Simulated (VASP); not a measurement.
# BaTiO₃ and BaHfO₃ side by side

BaTiO₃ and BaHfO₃ in one structure type (Pm3̄m), both calculated in VASP with the LDA functional. They differ in one element alone, Ti and Hf, which stand in one column of the periodic table. Each panel has its zero at its own valence-band top.

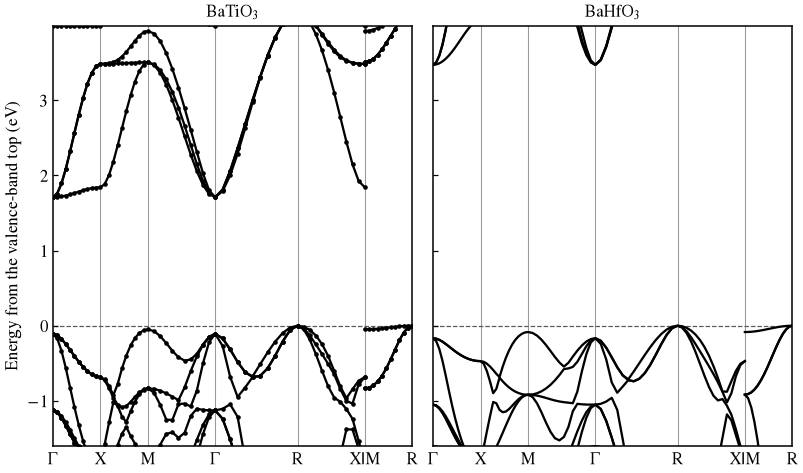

| compound | a (Å) | gap on the path (eV) | kind | valence top | conduction bottom |
| --- | --- | --- | --- | --- | --- |
| BaTiO₃ | 4.01 | 1.71 | indirect | R | Γ |
| BaHfO₃ | 4.12 | 3.47 | indirect | R | Γ |

From BaTiO₃ to BaHfO₃ the gap rises, from 1.71 to 3.47 eV. Both gaps are indirect on this path. Spin–orbit coupling is left out, which matters most for the heaviest of them.

What the underlying runs cost (VASP, SCF and bands, LDA, 5 atoms), on shared hosts:

| formula | k-mesh | cutoff | hardware | wall time |
| --- | --- | --- | --- | --- |
| BaTiO3 | 6×6×6 | 440 eV | 8 MPI ranks of AMD EPYC 7R43 (Zen 3) | 32 s |
| BaHfO3 | 7×7×7 | 520 eV | 4 MPI ranks of Intel Xeon 6975P-C (Granite Rapids) | 12 s |
